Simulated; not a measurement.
**Si2H6: geometry relaxation**

System: Si2H6.
Method: RKS PBE0-D4/def2-TZVP.

Figures and captions count atoms from 1; the log counts them from 0 in places.

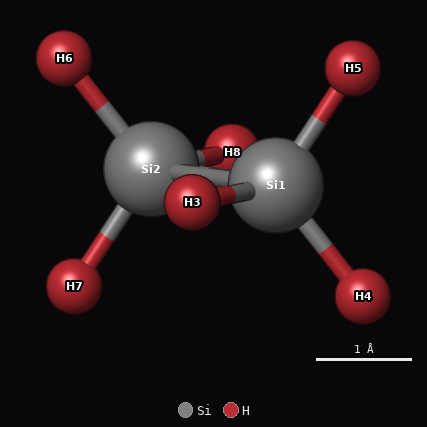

The starting structure (ball-and-stick view, seen at a tilt; atoms are numbered from 1 in the order of the input). Bond lengths as drawn: H–Si 1.49 Å and Si–Si 2.34 Å.

The input:
```yaml
crystal:
  periodic: [false, false, false]
  atoms:
    - {symbol: Si, position_ang: [0.833002, 0.824298, 0.913104]}
    - {symbol: Si, position_ang: [-0.956450, -0.589738, 1.432436]}
    - {symbol: H, position_ang: [1.359241, 1.437316, 2.162678]}
    - {symbol: H, position_ang: [1.933135, 0.064569, 0.261376]}
    - {symbol: H, position_ang: [0.394874, 1.914784, 0.001340]}
    - {symbol: H, position_ang: [-2.041886, 0.182168, 2.094377]}
    - {symbol: H, position_ang: [-0.505236, -1.667490, 2.352756]}
    - {symbol: H, position_ang: [-1.510105, -1.221254, 0.204003]}
basis:
  gaussian: {orbitals: def2-TZVP}
hamiltonian: {xc: pbe0, dispersion: d4}
relax: {f_tol: 0.005, max_steps: 200}
```

Hardware: 4 threads of Arm Neoverse V1, 23 GiB of memory available, shared host.

Launched with:
```bash
dft run in.yaml --threads 4 --pin off --events-out ev --progress --plain --max-ram 9574MiB
```

Output:
```
Functional definition: PBE0
  name "PBE0"
  cite "Adamo & Barone, J. Chem. Phys. 110, 6158 (1999) doi:10.1063/1.478522"
  cite "Perdew, Burke & Ernzerhof, Phys. Rev. Lett. 77, 3865 (1996) doi:10.1103/PhysRevLett.77.3865"
  parent pbe
  parameter a = 0.25
  parameter kappa = 0.804
  parameter beta = 0.06672455060314922
  exchange = (1 - a)*pbe_x(kappa = kappa, mu = beta*pi^2/3) + a*exact_x
  correlation = pbe_c(beta = beta)
800 factors; their error is unknown
mean field evaluation 1: about -15845.7448 eV, gradient 1.1e1 eV
mean field evaluation 2: about -15846.0995 eV, gradient 4.7e0 eV
mean field evaluation 4: about -15846.1642 eV, gradient 1.9e-1 eV
mean field evaluation 8: about -15846.2302 eV, gradient 1.5e-2 eV
mean field -15846.23020793 eV, -582.3382191809 hartree, gradient 7.2e-5 eV, S^2 0.000000; 0 other end points of the search recorded, 0 dependent functions left out
the calculation of the forces begins
reference -15846.23024139 eV, -582.3382204106 hartree; 17, 17 occupied and 93, 93 virtual orbitals, 800 factors
relax step   1: F+E_penalty+E_count = -15846.33962055 eV  Δ(F+E_penalty+E_count) = +0.000e0 eV  max|allowed force component| = 3.563e-2 eV/Å  Δτ_max = 0.0000 Å  (20 SCF iters, accepted)
these checks for a lower state are left out or cut short: starts, cluster_reference, orbital_swaps, neighbouring_geometries, increment
800 factors; their error is unknown
mean field evaluation 16: about -15846.2304 eV, gradient 1.0e-1 eV
mean field -15846.23045177 eV, -582.3382281416 hartree, gradient 5.9e-5 eV, S^2 0.000000; 0 other end points of the search recorded, 0 dependent functions left out
the calculation of the forces begins
reference -15846.23048524 eV, -582.3382293716 hartree; 17, 17 occupied and 93, 93 virtual orbitals, 800 factors
relax step   2: F+E_penalty+E_count = -15846.33991740 eV  Δ(F+E_penalty+E_count) = -2.968e-4 eV  max|allowed force component| = 1.051e-2 eV/Å  Δτ_max = 0.0094 Å  (22 SCF iters, accepted)
these checks for a lower state are left out or cut short: starts, cluster_reference, orbital_swaps, neighbouring_geometries, increment
800 factors; their error is unknown
mean field -15846.23060742 eV, -582.3382338616 hartree, gradient 5.9e-5 eV, S^2 0.000000; 0 other end points of the search recorded, 0 dependent functions left out
the calculation of the forces begins
reference -15846.23064088 eV, -582.3382350914 hartree; 17, 17 occupied and 93, 93 virtual orbitals, 800 factors
relax step   3: F+E_penalty+E_count = -15846.34005911 eV  Δ(F+E_penalty+E_count) = -1.417e-4 eV  max|allowed force component| = 1.173e-3 eV/Å  Δτ_max = 0.0098 Å  (22 SCF iters, accepted)
800 factors; their error is unknown
mean field evaluation 32: about -15846.2306 eV, gradient 1.1e-1 eV
```

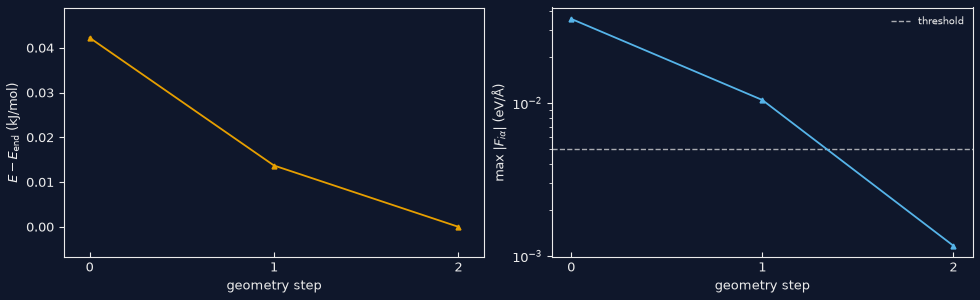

Progress of the relaxation, step by step (the first geometry is step 0 here and step 1 in the log).

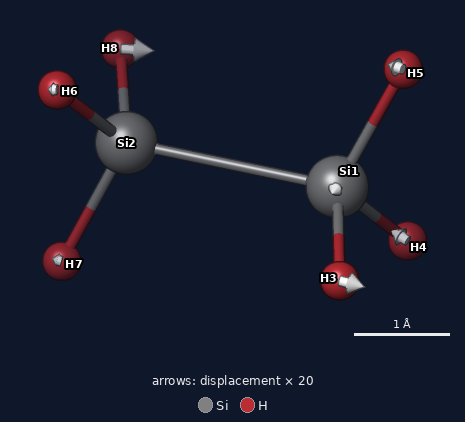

The starting structure with the displacements as white arrows, magnified 20 times (ball-and-stick view, seen at a tilt). The two geometries are laid on each other by the best rigid fit. The largest move after the best rigid fit is that of H8, 0.018 Å. Largest moves by element: H 0.018 Å, Si 0.007 Å. The energy falls by 0.04 kJ/mol in 2 geometry steps. The largest force component goes from 0.036 to 0.0012 eV/Å. (Atoms are counted from 1 in the order of the input.)

```
mean field -15846.23060742 eV, -582.3382338616 hartree, gradient 5.9e-5 eV, S^2 0.000000; 1 other end points of the search recorded, 0 dependent functions left out
the calculation of the forces begins
reference -15846.23064088 eV, -582.3382350914 hartree; 17, 17 occupied and 93, 93 virtual orbitals, 800 factors
Total energy: -15846.34009257 eV, -582.3422573669 hartree
Atom 0 at     0.832926     0.825332     0.919941 Å, force     0.001173     0.001047    -0.000063 eV/Å
Atom 1 at    -0.956382    -0.589386     1.434689 Å, force    -0.000956    -0.000844     0.000609 eV/Å
Atom 2 at     1.370477     1.446238     2.160319 Å, force     0.000647     0.000453    -0.000441 eV/Å
Atom 3 at     1.923868     0.058851     0.260150 Å, force    -0.000322    -0.000265    -0.000007 eV/Å
Atom 4 at     0.387978     1.906950     0.000643 Å, force    -0.000289    -0.000288     0.000080 eV/Å
Atom 5 at    -2.045653     0.178233     2.095916 Å, force    -0.000542    -0.000291    -0.000001 eV/Å
Atom 6 at    -0.509948    -1.670121     2.354310 Å, force    -0.000434    -0.000351    -0.000039 eV/Å
Atom 7 at    -1.496692    -1.211443     0.196103 Å, force     0.000724     0.000537    -0.000136 eV/Å
Dipole moment:    -0.000049    -0.000097    -0.000371 e Å
```

Trajectory as extended XYZ (Å, eV, eV/Å), 3 frames, from step=1 to step=3:
```
8
Properties=species:S:1:pos:R:3:forces:R:3 step=1 energy=-15846.33962
Si    0.8330    0.8243    0.9131    0.0035   0.0097   0.0356
Si   -0.9565   -0.5897    1.4324   -0.0119  -0.0146  -0.0313
H     1.3592    1.4373    2.1627    0.0046   0.0034  -0.0040
H     1.9331    0.0646    0.2614   -0.0090  -0.0058  -0.0108
H     0.3949    1.9148    0.0013   -0.0050  -0.0099  -0.0095
H    -2.0419    0.1822    2.0944    0.0014   0.0038   0.0110
H    -0.5052   -1.6675    2.3528    0.0022   0.0022   0.0113
H    -1.5101   -1.2213    0.2040    0.0141   0.0113  -0.0024
8
Properties=species:S:1:pos:R:3:forces:R:3 step=2 energy=-15846.33992
Si    0.8326    0.8249    0.9183   -0.0024  -0.0021   0.0014
Si   -0.9569   -0.5905    1.4308    0.0058   0.0072   0.0105
H     1.3642    1.4417    2.1637    0.0004  -0.0007  -0.0065
H     1.9264    0.0607    0.2609    0.0022   0.0005  -0.0019
H     0.3902    1.9092    0.0012    0.0009   0.0013  -0.0018
H    -2.0403    0.1822    2.0957   -0.0076  -0.0051  -0.0022
H    -0.5052   -1.6660    2.3539   -0.0057  -0.0066  -0.0020
H    -1.5043   -1.2175    0.1977    0.0063   0.0056   0.0025
8
Properties=species:S:1:pos:R:3:forces:R:3 step=3 energy=-15846.34006
Si    0.8329    0.8253    0.9199    0.0012   0.0010  -0.0001
Si   -0.9564   -0.5894    1.4347   -0.0010  -0.0008   0.0006
H     1.3705    1.4462    2.1603    0.0006   0.0005  -0.0004
H     1.9239    0.0589    0.2601   -0.0003  -0.0003   0.0000
H     0.3880    1.9069    0.0006   -0.0003  -0.0003   0.0001
H    -2.0457    0.1782    2.0959   -0.0005  -0.0003   0.0000
H    -0.5099   -1.6701    2.3543   -0.0004  -0.0004   0.0000
H    -1.4967   -1.2114    0.1961    0.0007   0.0005  -0.0001
```

Key numbers:

```tsv
quantity	value
outcome	converged
total energy	−15846.3401 eV
mean-field energy	−15846.2306 eV
dispersion energy	−0.1095 eV
SCF solution under orbital rotations	stable
largest force (length of the vector) at the end	0.002 eV/Å
dipole moment	0.00 D
wall time	3.4 s (CPU time 12 s)
peak memory	0.58 GiB
```
